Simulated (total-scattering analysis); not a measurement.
# The zinc-blende solid solution Cd(Se₀.₈₀,Te₀.₂₀) from 200 to 2030 K: peaks of G(r) and thermal motion

512 atoms of the zinc-blende solid solution Cd(Se₀.₈₀,Te₀.₂₀) were heated step by step at zero pressure. The method: classical molecular dynamics, Stillinger-Weber II-VI potential (Zhou et al., Phys. Rev. B 88, 085309 (2013)). On the left stands the X-ray G(r) at three temperatures, each an average over 5.2 ps, on the right the mean square displacement along one direction.

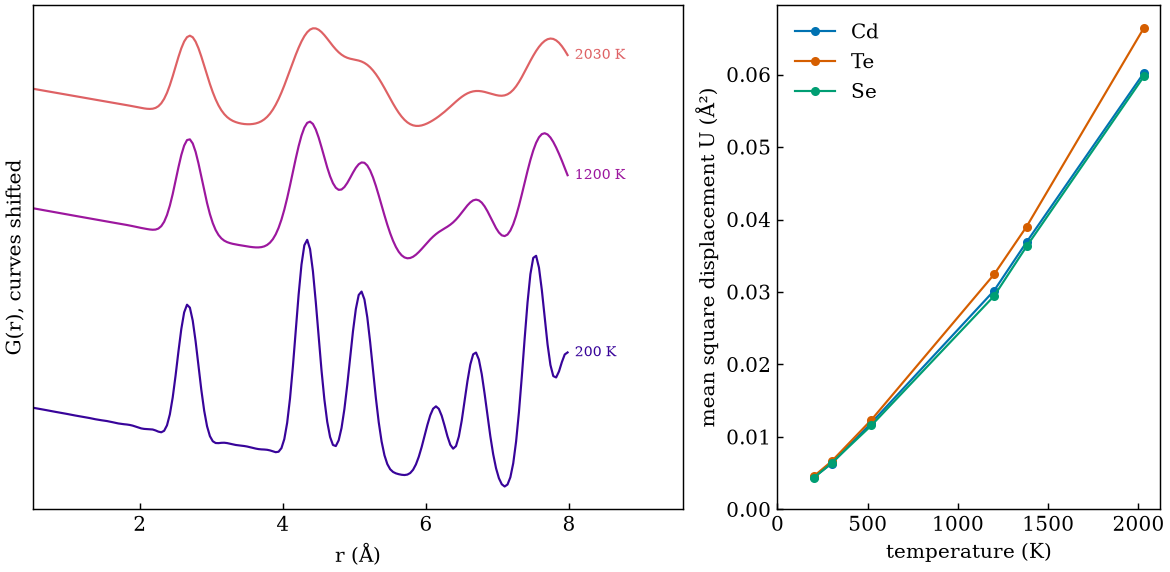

The peaks of G(r) are the distances between atoms; small ripples between them can come from the limited range of Q. Heating makes them wider and lower, since every atom swings further: U of Cd grows from 0.0044 Å² at 200 K to 0.060 Å² at 2030 K. Over that range T rises 10.2-fold and U between 13.6-fold (Cd) and 14.6-fold (Te), more than in proportion, since the vibrations aren't quite harmonic. The motion is classical, so U goes to zero with the temperature; real atoms keep their zero-point motion. None of the runs shown melted in its few picoseconds. A small perfect crystal without a surface can be heated well beyond its melting point before it melts.

Values given without a source come from calculations.

Measured cost: 16 s on 1 thread of Intel Xeon Platinum 8375C at 2.90GHz (Ice Lake), shared host (LAMMPS, dynamics of 29500 steps in all, Cd64Te13Se51, 512 atoms).
